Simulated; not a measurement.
**Band-structure calculation of VPO₅**

System: VPO₅ (Cc, 14 atoms in the cell).
Method: DFT PBEsol, scalar-relativistic, plane waves, PAW, no spin polarisation.

The structure derives from a Materials Project entry.

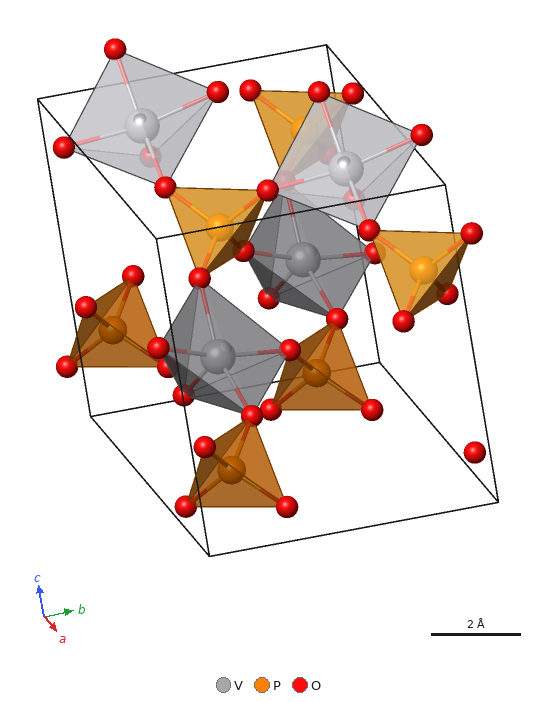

*The input geometry (polyhedral view of the cell 2 times as large as that of the calculation, set on its symmetry axes, seen at an oblique angle; polyhedra are completed across the faces of the cell). An atom can appear more than once, as a periodic image.*

### Input file
```yaml
crystal:
  lattice:
    - [3.6156455343, -3.5056856132, 0.0116884836]
    - [3.6156455343, 3.5056856132, 0.0116884836]
    - [-3.2538541342, 0.0, 6.4986870658]
  atoms:
    - { symbol: V, position: [0.4806972202, 0.9455154549, 0.4633221233] }
    - { symbol: V, position: [0.9455154549, 0.4806972202, 0.9633221233] }
    - { symbol: P, position: [0.1253316037, 0.8814354426, 0.7527831005] }
    - { symbol: P, position: [0.8814354426, 0.1253316037, 0.2527831005] }
    - { symbol: O, position: [0.1591860478, 0.1749288567, 0.9192219872] }
    - { symbol: O, position: [0.8367073564, 0.8335710874, 0.5841024791] }
    - { symbol: O, position: [0.8335710874, 0.8367073564, 0.0841024791] }
    - { symbol: O, position: [0.1749288567, 0.1591860478, 0.4192219872] }
    - { symbol: O, position: [0.6566615949, 0.1587563355, 0.3585256304] }
    - { symbol: O, position: [0.8588756164, 0.3638967165, 0.1620375974] }
    - { symbol: O, position: [0.3638967165, 0.8588756164, 0.6620375974] }
    - { symbol: O, position: [0.1587563355, 0.6566615949, 0.8585256304] }
    - { symbol: O, position: [0.3585121821, 0.676452485, 0.2680070821] }
    - { symbol: O, position: [0.676452485, 0.3585121821, 0.7680070821] }
basis:
  ecutwfc: 420
kpoints:
  mp_grid: { grid: [6, 6, 4] }
  band_path:
    path:
      - [[0.0, 0.0, 0.0], [0.0, 0.0, 0.5], [-0.41331953, 0.41331953, 0.5]]
      - [[-0.58668047, -0.41331953, 0.5], [-0.5, -0.5, 0.5], [0.0, 0.0, 0.0], [-0.5, 0.5, 0.0]]
      - [[-0.5, 0.0, 0.5], [0.0, 0.0, 0.0], [-0.5, 0.0, 0.0]]
    npoints: 10
hamiltonian:
  xc: pbesol
scf:
  occupations: { method: gaussian, width: 0.02 }
  n_extra_bands: 35
output:
  forces: true
  stress: true
  eigenvalues: true
  populations: true
  dos: { projected: true, de: 0.02, nscf_kmesh: { grid: [9, 9, 6] } }
  bader: false
  write_density: true
  write_potential: true
  elf: true
  volumetric_format: npy
```

Run on 8 threads of Intel Xeon @ 2.50GHz (Skylake/Cascade Lake), 189 GiB of memory available, shared host.

Launched with:
```bash
dft run input.yaml --threads 8 --pin off --max-ram 22528MiB --backend cpu --events-out ev --progress --plain --runs-dir out
```

### The program's output
```
scf.n_extra_bands = 35 over 48 filled bands (N_el = 96.0): the run solves 83 bands
Engine: dft, x86_64-unknown-linux-gnu
Pseudopotentials: kind: paw
Pseudopotential: V, paw, valence charge 13, recommended cutoff 420 eV (normal), V.paw
Pseudopotential: P, paw, valence charge 5, recommended cutoff 420 eV (normal), P.paw
Pseudopotential: O, paw, valence charge 6, recommended cutoff 420 eV (normal), O.paw
Functional definition: PBEsol
  exchange = pbesol_x
  correlation = pbesol_c
Crystal: 14 atoms, lattice volume = 165.012 Å³
Basis set: ecut = 420 eV, 3233 PW (Γ), exchange–correlation on 72×72×100 points (8 copies of the dense FFT grid, shifted against one another)
Bands: 83, of which v1, the nominal top of the filled ones, is band 48 counted from 1 (47 counted from 0)
Symmetry: 2 space group operations
Space group: Cc (ITA 9), of the structure as read, at distance tolerance 5.5e-5 Å
k-points: 47 of 144 (time reversal used)
Non-local potential: V, projectors of the file, l = 0: 3, l = 1: 2, l = 2: 3, l = 3: 1
Non-local potential: P, projectors of the file, l = 0: 2, l = 1: 2, l = 2: 2
Non-local potential: O, projectors of the file, l = 0: 2, l = 1: 2, l = 2: 1
PAW form: soft (Blöchl's): semilocal exchange-correlation on the pseudo side does not see the compensation charge
PAW frozen core: V, regenerated for the run's functional, and the local potential with it (the file was generated under x = pbe(κ = 0.804, μ = 0.2195149727645171), c = pbe(β = 0.06672455060314922))
PAW frozen core: P, regenerated for the run's functional, and the local potential with it (the file was generated under x = pbe(κ = 0.804, μ = 0.2195149727645171), c = pbe(β = 0.06672455060314922))
PAW frozen core: O, regenerated for the run's functional, and the local potential with it (the file was generated under x = pbe(κ = 0.804, μ = 0.2195149727645171), c = pbe(β = 0.06672455060314922))
PAW one-centre angular grid: V, 590 points (default); XC on 64 Gauss nodes
PAW one-centre angular grid: P, 110 points (default); XC on 64 Gauss nodes
PAW one-centre angular grid: O, 110 points (default); XC on 64 Gauss nodes
Initial density: superposition of atomic densities (neutral atoms: chi_scale 0, normalization atom), corrected by the library's trained network
Initial wavefunctions: pseudopotential atomic-orbital guess
Functional: x = pbesol(κ = 0.804, μ = 0.12345679012345678), c = pbesol(β = 0.046)
SCF iter   1: F=—  HF=-12865.861708 eV  |F-HF|=—  |Δ(HF+E_count)|=         —  Δρ=1.52e-2  dr2=3.01e-1  ethr=1.77e-3  ⟨swp⟩=7.0  Hψ=20448  notcnv=0  defer=688
preconditioner: auto → Resta (q_TF=auto, 2.493 Å⁻¹)  ε∞=3.2  [insulator: Δε(μ)=1.654 eV  Ē_g=17.451 eV  σ=0.020 eV  W_gap=1.00  n_scr=32 (ndim 8)  ℏωp=25.9 eV  f_vac=0.130  D(μ)=0.00/eV (n_scr^D=0)  ε∞_Penn≈3.2]
SCF iter   2: F=—  HF=-12865.836205 eV  |F-HF|=—  |Δ(HF+E_count)|=   2.55e-2  Δρ=1.44e-2  dr2=3.76e-1  ethr=3.13e-4  ⟨swp⟩=2.8  Hψ=6556  notcnv=0  defer=1291
SCF iter   3: F=—  HF=-12865.795679 eV  |F-HF|=—  |Δ(HF+E_count)|=   4.05e-2  Δρ=4.68e-3  dr2=3.60e-2  ethr=3.13e-4  ⟨swp⟩=2.2  Hψ=4157  notcnv=0  defer=1291
SCF iter   4: F=—  HF=-12865.791449 eV  |F-HF|=—  |Δ(HF+E_count)|=   4.23e-3  Δρ=1.24e-3  dr2=2.20e-3  ethr=3.76e-5  ⟨swp⟩=2.6  Hψ=4300  notcnv=0  defer=1291
SCF iter   5: F=—  HF=-12865.791612 eV  |F-HF|=—  |Δ(HF+E_count)|=   1.63e-4  Δρ=6.44e-4  dr2=6.07e-4  ethr=2.29e-6  ⟨swp⟩=2.2  Hψ=3928  notcnv=0  defer=1291
SCF iter   6: F=—  HF=-12865.791601 eV  |F-HF|=—  |Δ(HF+E_count)|=   1.05e-5  Δρ=1.30e-4  dr2=2.80e-5  ethr=6.32e-7  ⟨swp⟩=2.0  Hψ=4268  notcnv=0  defer=1291
SCF iter   7: F=—  HF=-12865.791637 eV  |F-HF|=—  |Δ(HF+E_count)|=   3.63e-5  Δρ=8.31e-5  dr2=9.18e-6  ethr=2.92e-8  ⟨swp⟩=2.0  Hψ=4532  notcnv=0  defer=1291
SCF iter   8: F=—  HF=-12865.791639 eV  |F-HF|=—  |Δ(HF+E_count)|=   1.67e-6  Δρ=2.80e-5  dr2=1.45e-6  ethr=9.57e-9  ⟨swp⟩=2.0  Hψ=4261  notcnv=0  defer=1291
SCF iter   9: F=—  HF=-12865.791639 eV  |F-HF|=—  |Δ(HF+E_count)|=   1.35e-7  Δρ=1.23e-5  dr2=2.12e-7  ethr=1.51e-9  ⟨swp⟩=2.0  Hψ=4114  notcnv=0  defer=1291
SCF iter  10: F=-12865.791639 eV  HF=-12865.791639 eV  |F-HF|=1.30e-8  |Δ(HF+E_count)|=   2.04e-7  Δρ=3.73e-6  dr2=2.82e-8  ethr=1.04e-10  ⟨swp⟩=18.4  Hψ=32919  notcnv=0
SCF 1 converged in 10 iterations: F = -12865.791639 eV  dr2 = 2.82e-8
  greatest PAW one-centre occupation: 1.000 electrons in one spin orbital (limit 2), on the V atom at site 1 (counted from 0), in its partial waves of l = 0
```

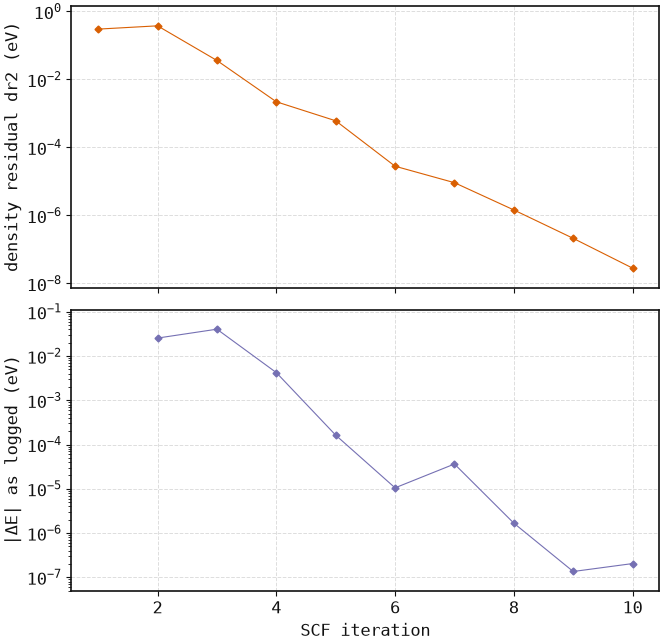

*Convergence of the self-consistent field: density residual dr2 and size of the energy change against the SCF iteration.*

The residual falls almost steadily, with no more than small rises.

```
NSCF: frozen V_eff on 73 k-points
NSCF: frozen V_eff on 140 k-points
SCF converged after 10 iterations
Free energy (F): -12865.791639 eV
Harris-Foulkes:  -12865.791639 eV  (|F-HF|=1.30e-8)
Internal energy: -12865.791639 eV  (E = F + TS)
E sigma→0 (E₀):  -12865.791639 eV
Fermi energy:    5.127727 eV
--- Per-component energies (eV) ---
  E_band       = -863.274282
  E_kinetic    = 2584.336645
  E_local      = -7802.693567  (includes V_loc(G=0)·N_el)
  E_nonlocal   = 444.194055
  E_hartree    = 3027.348898
  E_xc         = -1109.842430
  E_vxc        = -1385.991574  (∫ρ·V_xc dr)
  E_paw        = -4799.318875  (= ΣΔE_a)
  E_vpaw       = -757.849221  (= ΣTr[D̂ρ^β])
  E_aug_tail   = 0.024964  (compensation charges beyond the density's cutoff)
  E_ewald      = -5210.585759
  E_core_change = 0.744429  (= ΣΔE_core)
  E_smearing   = -0.000000  (= −TS)
  E_closure    = -0.000000  (closes the sum)
  Σ components = -12865.791639   (vs F -12865.791639, Δ=0.00e0)
--- Forces (eV/Å), atoms counted from 1 ---
  atom   1  V     -0.00112537    -0.00063020    -0.00089060
  atom   2  V     -0.00112537     0.00063020    -0.00089060
  atom   3  P      0.00162788    -0.00359989     0.00213185
  atom   4  P      0.00162788     0.00359989     0.00213185
  atom   5  O     -0.00079417     0.00135927    -0.00140839
  atom   6  O     -0.00007797     0.00148698    -0.00067822
  atom   7  O     -0.00007797    -0.00148698    -0.00067822
  atom   8  O     -0.00079417    -0.00135927    -0.00140839
  atom   9  O     -0.00122116    -0.00057594    -0.00028849
  atom  10  O      0.00069096    -0.00114795    -0.00000471
  atom  11  O      0.00069096     0.00114795    -0.00000471
  atom  12  O     -0.00122116     0.00057594    -0.00028849
  atom  13  O      0.00086742     0.00020740     0.00106581
  atom  14  O      0.00086742    -0.00020740     0.00106581
  max |Σ_I F_I| component: 1.46e-4 eV/Å
--- Stress (GPa, compression-positive) ---
       -0.003877       0.000000       0.009161
        0.000000       0.027123      -0.000000
        0.009176      -0.000000       0.026287
  P = ⅓ Tr σ = 0.0165 GPa (0.165 kbar)
--- Band table (eV; the first three rows and the last of 47) ---
  k-point 0: bands = ["-60.0199", "-60.0193", "-34.1634", "-34.1429", "-33.9841", "-33.9807", "-33.9405", "-33.9397", "-16.2610", "-15.8455", "-13.8394", "-13.4606", "-13.4211", "-13.4107", "-13.3947", "-13.3046", "-12.2268", "-11.8751", "-4.4080", "-3.4607", "-2.1625", "-1.8636", "-1.8288", "-1.3441", "-1.1460", "-0.7626", "-0.0939", "0.1753", "0.3003", "0.5956", "0.6470", "1.3455", "1.4816", "1.5670", "1.7930", "1.9235", "2.0907", "2.4646", "2.5641", "2.5709", "2.6887", "2.8448", "3.4087", "3.5133", "3.6671", "3.8658", "3.8783", "4.2309", "5.9897", "6.3187", "7.2810", "7.4175", "7.6146", "7.6599", "8.7427", "9.1846", "9.1971", "10.6135", "11.2929", "13.8614", "14.0540", "14.2111", "14.3423", "14.7269", "15.2986", "15.3652", "15.8238", "16.1756", "16.2781", "17.7014", "17.9208", "17.9313", "18.1653", "18.7103", "19.6023", "19.7684", "19.8114", "20.1369", "20.7024", "20.8652", "21.0533", "21.4476", "22.4209"]
  k-point 1: bands = ["-60.0198", "-60.0194", "-34.1604", "-34.1459", "-33.9837", "-33.9813", "-33.9404", "-33.9399", "-16.2083", "-15.9168", "-13.7602", "-13.4676", "-13.4278", "-13.4149", "-13.4018", "-13.3497", "-12.1715", "-11.9245", "-4.2983", "-3.6459", "-2.0329", "-1.7923", "-1.7914", "-1.4481", "-1.1702", "-0.9268", "0.0701", "0.3022", "0.3384", "0.6332", "0.7359", "1.2099", "1.2903", "1.3803", "1.6520", "2.0038", "2.2709", "2.3958", "2.5394", "2.5969", "2.6584", "2.8158", "3.4594", "3.5659", "3.7248", "3.8781", "3.9665", "4.1851", "6.0324", "6.2653", "7.2852", "7.3936", "7.6240", "7.6382", "8.8513", "9.1608", "9.2706", "10.3093", "11.7035", "13.6635", "14.0001", "14.2637", "14.3821", "14.5796", "15.2977", "15.4121", "15.9359", "16.0393", "16.2968", "17.4754", "17.9536", "18.1378", "18.2834", "18.5087", "19.5670", "19.6937", "19.9014", "20.2183", "20.5359", "20.7100", "21.2973", "21.5253", "22.4754"]
  k-point 2: bands = ["-60.0196", "-60.0196", "-34.1531", "-34.1531", "-33.9825", "-33.9825", "-33.9401", "-33.9401", "-16.0715", "-16.0715", "-13.5862", "-13.5862", "-13.4350", "-13.4350", "-13.3853", "-13.3853", "-12.0454", "-12.0454", "-4.0048", "-4.0048", "-1.8058", "-1.8058", "-1.6508", "-1.6508", "-1.1489", "-1.1489", "0.3658", "0.3658", "0.5527", "0.5527", "0.8780", "0.8780", "1.0913", "1.0913", "2.0233", "2.0233", "2.1800", "2.1800", "2.5470", "2.5470", "2.7631", "2.7631", "3.5916", "3.5916", "3.8134", "3.8134", "4.0996", "4.0996", "6.1428", "6.1428", "7.3236", "7.3236", "7.6253", "7.6253", "9.0466", "9.0466", "9.6873", "9.6873", "12.6767", "12.6767", "14.2784", "14.2784", "14.3820", "14.3820", "15.3595", "15.3595", "15.9776", "15.9776", "16.8022", "16.8022", "18.0918", "18.0918", "18.5055", "18.5055", "19.4682", "19.4682", "20.0652", "20.0652", "20.5740", "20.5740", "21.6756", "21.6756", "22.3339"]
  k-point 46: bands = ["-60.0196", "-60.0196", "-34.1532", "-34.1532", "-33.9827", "-33.9827", "-33.9404", "-33.9404", "-15.9462", "-15.9462", "-13.7935", "-13.7935", "-13.4852", "-13.4852", "-13.3573", "-13.3573", "-12.0461", "-12.0461", "-3.6559", "-3.6559", "-2.0244", "-2.0244", "-1.2735", "-1.2735", "-0.7182", "-0.7182", "0.2759", "0.2759", "0.6097", "0.6097", "0.8233", "0.8233", "1.3720", "1.3720", "1.5178", "1.5178", "2.1870", "2.1870", "2.4032", "2.4032", "2.7788", "2.7788", "2.9080", "2.9080", "3.3486", "3.3486", "3.8311", "3.8311", "6.6488", "6.6488", "7.4227", "7.4227", "7.5844", "7.5844", "8.6948", "8.6948", "9.8655", "9.8655", "13.9271", "13.9271", "14.3577", "14.3577", "14.7273", "14.7273", "15.2895", "15.2895", "16.2775", "16.2775", "17.1312", "17.1312", "17.8349", "17.8349", "18.5857", "18.5857", "19.2240", "19.2240", "19.5680", "19.5680", "20.3718", "20.3718", "21.6754", "21.6754", "22.2582"]
--- Löwdin populations: 14 sites ---
  site symbol       q [e]
     0      V     11.5955
     1      V     11.5955
     2      P      2.8058
     3      P      2.8058
     4      O      6.6810
     5      O      6.7086
     6      O      6.7086
     7      O      6.6810
     8      O      6.6937
     9      O      6.7053
    10      O      6.7053
    11      O      6.6937
    12      O      6.3248
    13      O      6.3248
  spilling = 0.010109 (of n_electrons = 96.000000)
```

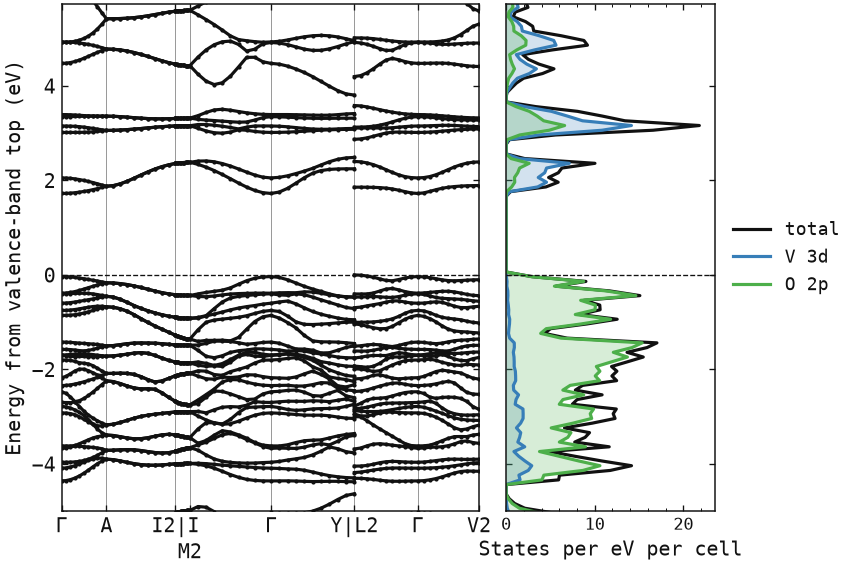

*Band structure along Γ–A–I2|I–M2–Γ–Y|L2–Γ–V2 and density of states (projected on Löwdin-orthogonalised atomic shells), with energies from the valence-band top.*

There is a gap of 1.72 eV on this path.

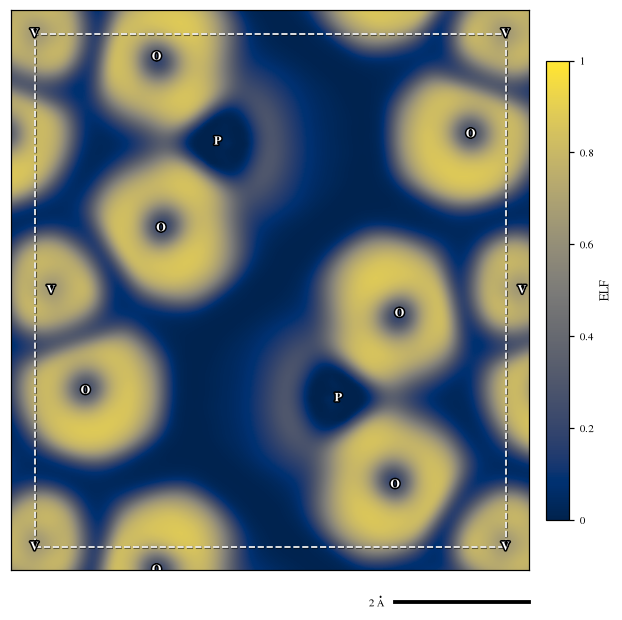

*Electron localisation function on the (101̄) plane of the conventional cell.*

V–O (1.58 Å): the ELF is about 0.35 at the midpoint. The strong features right at V lie inside the PAW spheres (semicore, d or f shells) and say nothing about bonding. The fields are those of the smooth PAW valence density.

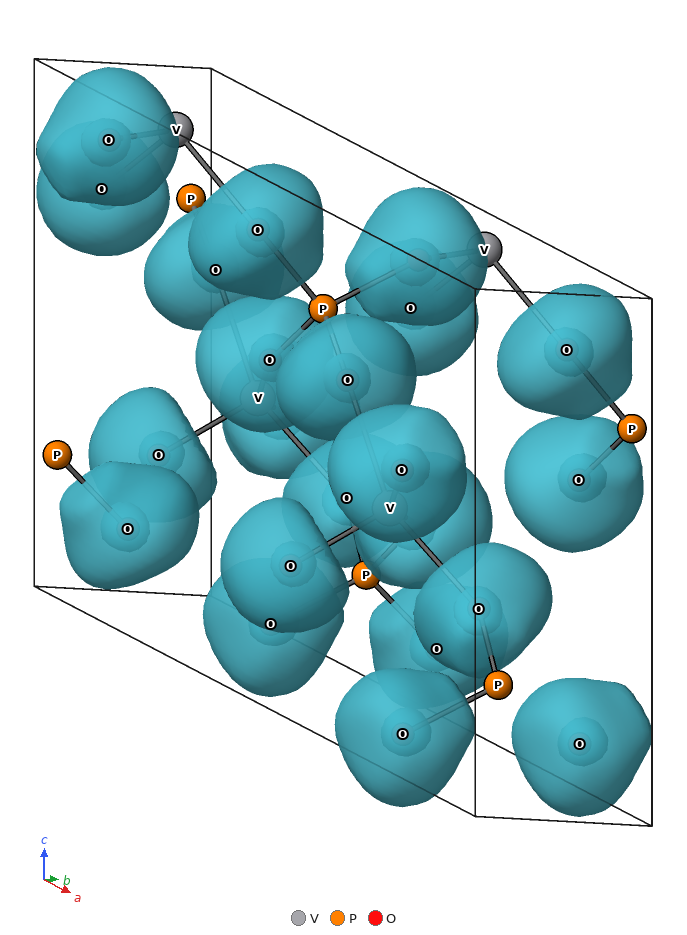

*Isosurface of the electron localisation function at 0.65 (cyan), seen at an oblique angle. Core shells and regions of very low density are left out. Sticks mark near contacts. The outline is the cell set on symmetry axes.*

Along the contacts the grid gives the following. V–O (1.58 Å): the ELF is about 0.35 at the midpoint.

### Results in brief

```tsv
quantity	value
outcome	converged
space group (tolerance 0.01 Å)	Cc (9)
electrons treated	96
free energy	−12865.7916 eV
Fermi energy	5.128 eV
gap on the k-point mesh	1.72 eV
gap on the band path	1.72 eV
pressure	0.02 GPa
largest force (length of the vector)	0.004 eV/Å
wall time	82 s (CPU time 9.9 min)
peak memory	1.8 GiB
```
